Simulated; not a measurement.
# Computing U for Pa in PaAs2, part 2 of 2

Aim: a Hubbard U for Pa in PaAs2 from linear response, and how it converges.

functionals named at each step; plane waves, U on orthogonalised atomic orbitals unless named otherwise, collinear spin, no spin–orbit coupling.

So far, computed U (eV): step 4 (PBE, one cell) 3.23; step 5 (PBE, q-mesh 2×2×1) 3.14; step 7 (PBE, shifted q-mesh 2×2×1) 3.19.

### 8. PBE, one cell, self-consistent

Level of this step: PBE with U on Pa f by self-consistent linear response, ortho-atomic projectors.

The one-shot value comes from a state without U, which may be far from the corrected one. Cycling feeds each U back until it stands.

Contents of input.yaml:

```yaml
crystal:
  lattice:
    - [3.968, 0.0, 0.0]
    - [0.0, 3.968, 0.0]
    - [0.0, 0.0, 8.127]
  atoms:
    - { symbol: Pa, position: [0.0, 0.5, 0.735] }
    - { symbol: Pa, position: [0.5, 0.0, 0.265] }
    - { symbol: As, position: [0.0, 0.5, 0.33] }
    - { symbol: As, position: [0.5, 0.0, 0.67] }
    - { symbol: As, position: [0.0, 0.0, 0.0] }
    - { symbol: As, position: [0.5, 0.5, 0.0] }
kpoints:
  mp_grid: { grid: [7, 7, 4] }
hamiltonian:
  xc: pbe
  hubbard:
    sites: [{ species: Pa, l: f, u_eff: self-consistent }]
    projectors: ortho-atomic
    lr: { max_cycles: 12 }
scf:
  occupations: { method: fermi_dirac, width: 0.1 }
output:
  eigenvalues: true
magnetization:
  spin_polarized: false
```

Launch:

```console
$ dft run input.yaml --threads 4 --pin off --max-ram 10240MiB --backend cpu --events-out ev --progress --plain --runs-dir out
```

Numbers of over 12 decimals in the logs are rounded to 6 here.

The log of the run:

```text
[...]
LR-U cycle 1: input U_eff = [0.000, 0.000] eV
Crystal: 6 atoms, lattice volume = 127.960 Å³
Basis set: ecut = 420 eV, 2499 PW (Γ)
Bands: 52, of which v1, the nominal top of the filled ones, is band 43 counted from 1 (42 counted from 0)
Symmetry: 16 space group operations
[...]
k-points: 30 of 196
[...]
k-point 0: bands = [... 39 lower, 13.9830, 13.9830, 14.3331, 15.4373, 15.7321, 16.2419, 16.2419, 16.2616, ... 5 higher]
  k-point 1: bands = [... 39 lower, 14.0676, 14.0676, 14.5345, 15.0768, 15.5863, 16.2147, 16.2147, 16.2648, ... 5 higher]
  k-point 2: bands = [... 39 lower, 14.1307, 14.1307, 14.2183, 14.8240, 15.3482, 16.1844, 16.1844, 16.3161, ... 5 higher]
  k-point 29: bands = [... 39 lower, 13.9839, 14.1950, 14.2151, 15.9340, 15.9662, 16.2322, 16.3317, 16.3427, ... 5 higher]
Occupation matrices written to <dir>
[key lines of the parts left out:]
SCF converged after 10 iterations
Free energy (F): -46721.285070 eV
Fermi energy:    15.464201 eV
```

Wall time 1.8 min (4 threads of Arm Neoverse V2, shared host); peak memory 0.86 GiB; 7 min of CPU time.

U by cycle:

```
cycle  U put in (eV)  largest change (eV)
    1              0                  3.2
    2           3.24                 0.20
    3           3.04                0.014
    4           3.06               1.0e-3
```

Bare and screened response, and U:

```
           site  electrons  χ₀ (1/eV)  χ (1/eV)  U (eV)
Pa1 and 1 alike      1.350    -0.9548   -0.2428    3.06
```

For Pa1 the on-site elements alone give 1/χ₀ − 1/χ = 3.07 eV, the inverses of the full matrices 2.94 eV, and the program reports 3.06 eV, after an interpolation towards a dense mesh that it makes on unshifted meshes and on single cells of several shells. The state, moments and gap printed next belong to the closing SCF at this U.

This step gave:

```yaml
magnetization: 0 μB
final_state: non-magnetic
```

U on Pa is 3.06 eV here against 3.23 eV (-6 %) in the run that differs in self-consistency alone (PBE, one cell), at 5.2 times its CPU time. Both come from one cell, whose images are shifted too.

Spin is switched off in this run, so a non-magnetic state is imposed, not found.

### 9. PBE, q-mesh 2×2×1, atomic projectors

The orbitals on which electrons are counted define U, so another set of projectors gives another number.

input.yaml, the sections that differ from step 8:

```yaml
kpoints:
  mp_grid: { grid: [8, 8, 4] }
hamiltonian:
  xc: pbe
  hubbard:
    sites: [{ species: Pa, l: f, u_eff: linear-response }]
    projectors: atomic
    lr: { qmesh: [2, 2, 1] }
# crystal, scf, output, magnetization: as in step 8
```

The log of the run:

```text
[...]
LR-U cycle 1: input U_eff = [0.000, 0.000] eV
Crystal: 6 atoms, lattice volume = 127.960 Å³
Basis set: ecut = 420 eV, 2499 PW (Γ)
Bands: 52, of which v1, the nominal top of the filled ones, is band 43 counted from 1 (42 counted from 0)
Symmetry: 16 space group operations
[...]
k-points: 45 of 256
[...]
k-point 0: bands = [... 39 lower, 13.9866, 13.9866, 14.3536, 15.4118, 15.6581, 16.1248, 16.1248, 16.1297, ... 5 higher]
  k-point 1: bands = [... 39 lower, 14.0710, 14.0710, 14.5520, 15.0592, 15.5243, 16.1014, 16.1014, 16.1381, ... 5 higher]
  k-point 2: bands = [... 39 lower, 14.1317, 14.1317, 14.2215, 14.8409, 15.2960, 16.0788, 16.0788, 16.2137, ... 5 higher]
  k-point 44: bands = [... 39 lower, 14.0770, 14.1539, 14.1539, 15.8208, 15.8208, 16.1956, 16.1956, 16.2137, ... 5 higher]
Occupation matrices written to <dir>
[key lines of the parts left out:]
SCF converged after 11 iterations
Free energy (F): -46721.107169 eV
Fermi energy:    15.409047 eV
```

The job ended after 1.8 min (4 threads; peak memory 1.6 GiB).

The response of each shell:

```
           site  electrons  χ₀ (1/eV)  χ (1/eV)  U (eV)
Pa1 and 1 alike      2.143     -1.786   -0.3264    2.49
```

For Pa1 the on-site elements alone give 1/χ₀ − 1/χ = 2.50 eV, the inverses of the full matrices 2.46 eV, and the program reports 2.49 eV, after an interpolation towards a dense mesh that it makes on unshifted meshes and on single cells of several shells. The state, moments and gap printed next belong to the closing SCF at this U.

This step gave:

| Property | Result |
| --- | --- |
| magnetization | 0 μB |
| final state | non-magnetic |

U on Pa is 2.49 eV here against 3.14 eV (-21 %) in the run that differs in the projectors alone (PBE, q-mesh 2×2×1), at 0.94 times its CPU time.

Spin is switched off in this run, so a non-magnetic state is imposed, not found.

### 10. PBE, q-mesh 2×2×1, k-point spacing 0.4 1/Å

A mesh of wavevectors stands for a supercell in which the shifted site is farther from its images. Changed on purpose: k-point spacing 0.4 1/Å.

input.yaml: that of step 9 with these lines changed.

```diff
@@ -13,3 +13,3 @@
 kpoints:
-  mp_grid: { grid: [8, 8, 4] }
+  mp_grid: { grid: [4, 4, 2] }
 hamiltonian:
@@ -18,3 +18,3 @@
     sites: [{ species: Pa, l: f, u_eff: linear-response }]
-    projectors: atomic
+    projectors: ortho-atomic
     lr: { qmesh: [2, 2, 1] }
```

The log of the run:

```text
[...]
LR-U cycle 1: input U_eff = [0.000, 0.000] eV
Crystal: 6 atoms, lattice volume = 127.960 Å³
Basis set: ecut = 420 eV, 2499 PW (Γ)
Bands: 52, of which v1, the nominal top of the filled ones, is band 43 counted from 1 (42 counted from 0)
Symmetry: 16 space group operations
[...]
k-points: 12 of 32
[...]
k-point 0: bands = [... 39 lower, 14.0108, 14.0108, 14.3512, 15.4482, 15.7864, 16.2789, 16.2789, 16.3256, ... 5 higher]
  k-point 1: bands = [... 39 lower, 14.1623, 14.1623, 14.2456, 14.8398, 15.3990, 16.2170, 16.2170, 16.3414, ... 5 higher]
  k-point 2: bands = [... 39 lower, 13.0656, 13.4978, 15.2493, 15.3887, 15.7161, 15.7470, 15.8504, 16.2782, ... 5 higher]
  k-point 11: bands = [... 39 lower, 14.0751, 14.1603, 14.1603, 15.9850, 15.9850, 16.3922, 16.3922, 16.4140, ... 5 higher]
Occupation matrices written to <dir>
[key lines of the parts left out:]
SCF converged after 11 iterations
Free energy (F): -46721.117692 eV
Fermi energy:    15.551781 eV
```

Elapsed: 29 s, on 4 threads; peak memory 0.77 GiB.

The run finished with changed settings (spacing = 0.4); it serves as a test.

It printed U = 3.16 eV for Pa.

### 11. PBE, q-mesh 2×2×1, self-consistent

The one-shot value comes from a state without U, which may be far from the corrected one. Cycling feeds each U back until it stands.

input.yaml, the sections that differ from step 10:

```yaml
kpoints:
  mp_grid: { grid: [8, 8, 4] }
hamiltonian:
  xc: pbe
  hubbard:
    sites: [{ species: Pa, l: f, u_eff: self-consistent }]
    projectors: ortho-atomic
    lr: { qmesh: [2, 2, 1], max_cycles: 10 }
# crystal, scf, output, magnetization: as in step 10
```

The log of the run:

```text
[...]
LR-U cycle 1: input U_eff = [0.000, 0.000] eV
Crystal: 6 atoms, lattice volume = 127.960 Å³
Basis set: ecut = 420 eV, 2499 PW (Γ)
Bands: 52, of which v1, the nominal top of the filled ones, is band 43 counted from 1 (42 counted from 0)
Symmetry: 16 space group operations
[...]
k-points: 45 of 256
[...]
k-point 0: bands = [... 39 lower, 13.9821, 13.9821, 14.3350, 15.4309, 15.7220, 16.2462, 16.2462, 16.2543, ... 5 higher]
  k-point 1: bands = [... 39 lower, 14.0670, 14.0670, 14.5362, 15.0715, 15.5762, 16.2189, 16.2189, 16.2570, ... 5 higher]
  k-point 2: bands = [... 39 lower, 14.1303, 14.1303, 14.2137, 14.8275, 15.3362, 16.1889, 16.1889, 16.3145, ... 5 higher]
  k-point 44: bands = [... 39 lower, 14.0580, 14.1460, 14.1460, 15.9489, 15.9489, 16.3335, 16.3335, 16.3412, ... 5 higher]
Occupation matrices written to <dir>
[key lines of the parts left out:]
SCF converged after 11 iterations
Free energy (F): -46721.363747 eV
Fermi energy:    15.460445 eV
```

Run time: 6.6 min. Hardware: 4 threads; peak memory 1.7 GiB; 26 min of CPU time.

U by cycle:

```
cycle  U put in (eV)  largest change (eV)
    1              0                  3.1
    2           3.14                 0.17
    3           2.97                0.011
    4           2.98               6.5e-4
```

Site by site:

```
           site  electrons  χ₀ (1/eV)  χ (1/eV)  U (eV)
Pa1 and 1 alike      1.361     -1.209   -0.2613    2.98
```

For Pa1 the on-site elements alone give 1/χ₀ − 1/χ = 3.00 eV, the inverses of the full matrices 2.96 eV, and the program reports 2.98 eV, after an interpolation towards a dense mesh that it makes on unshifted meshes and on single cells of several shells. The state, moments and gap printed next belong to the closing SCF at this U.

This step gave:

```
magnetization : 0 μB
final state   : non-magnetic
```

U on Pa is 2.98 eV here against 3.14 eV (-5 %) in the run that differs in self-consistency alone (PBE, q-mesh 2×2×1), at 3.6 times its CPU time.

Spin is switched off in this run, so a non-magnetic state is imposed, not found.

### 12. Comparison

```
                                 run  k-mesh  state of the response  U(Pa) (eV)  CPU time
                                 PBE   8×8×4                      -           0      18 s
                       PBE, one cell   7×7×4      spin switched off        3.23      81 s
                   PBE, q-mesh 2×2×1   8×8×4      spin switched off        3.14   7.3 min
           PBE, shifted q-mesh 2×2×1   8×8×4      spin switched off        3.19   5.5 min
      PBE, one cell, self-consistent   7×7×4      spin switched off        3.06     7 min
PBE, q-mesh 2×2×1, atomic projectors   8×8×4      spin switched off        2.49   6.9 min
  PBE, q-mesh 2×2×1, self-consistent   8×8×4      spin switched off        2.98    26 min
```

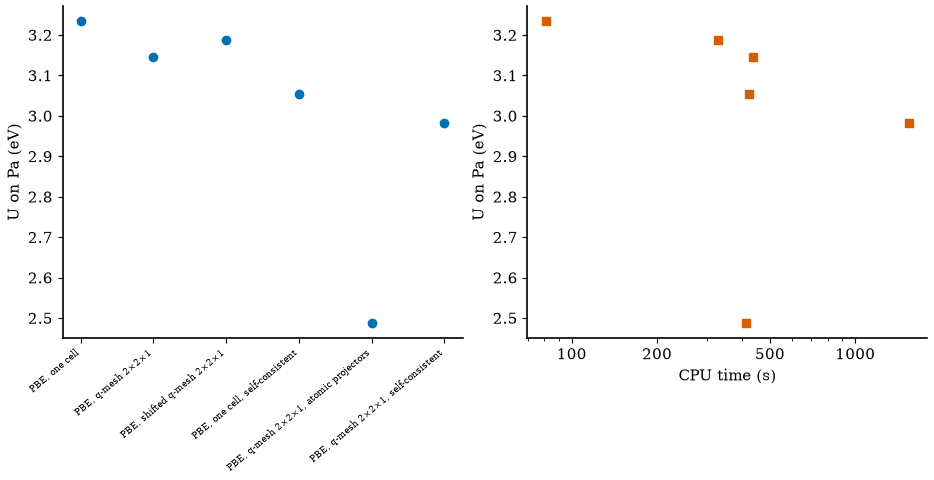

Computed U by run, and against cost.

### 13. Summary of results

| Property | Result |
| --- | --- |
| U(Pa), one-shot value on the finest mesh | 3.19 eV |
| U(Pa), self-consistent (q-mesh 2×2×1) | 2.98 eV |
| range of U(Pa) over these recipes | 2.49 to 3.23 eV |

Linear response puts U for Pa in PaAs2 at 3.2 eV (PBE, shifted q-mesh 2×2×1), and the recipes tried spread from 2.5 to 3.2 eV. The cheapest one-shot value (PBE, one cell) is 3.23 eV and that on the finest mesh (PBE, shifted q-mesh 2×2×1) 3.19 eV, +1 % apart, at 4.1 times the CPU time. Iterating U to self-consistency took 4 cycles and ends at 2.98 eV, against 3.14 eV in one shot on the same sampling. The magnetic states on which the responses were measured: spin switched off; 2 starts finished among the 2 run to choose the order. Where spin is off, a magnetic state at the computed U was not tried and could lie lower. For 5f shells spin–orbit coupling is as large as these effects and is left out here, so moments and couplings are those of a spin-only model.

1 further run of the session is left out of this account and of its counts and ranges: runs hit by known faults of a program or its files, repeats, responses too ill-conditioned to give a U, cells squeezed past sense, harmless faults, or fits whose shells could not be counted again from the structure.

[Logs and program files are shortened in this print: banners, set-up blocks, solver, clock and traceback lines can be left out without a mark of their own.]

[Logs are printed without paths, hosts, clocks, repeated set-up lines and the standing remarks that a program may print on its own settings, such as how far it seeks lower states.]

[Hosts, paths, dates, database ids (printed as entryN), source tags and the programs' standing remarks are cut or masked in the printed files.]

[Where a cell is said to come from a database of computed structures, the database is the Materials Project.]
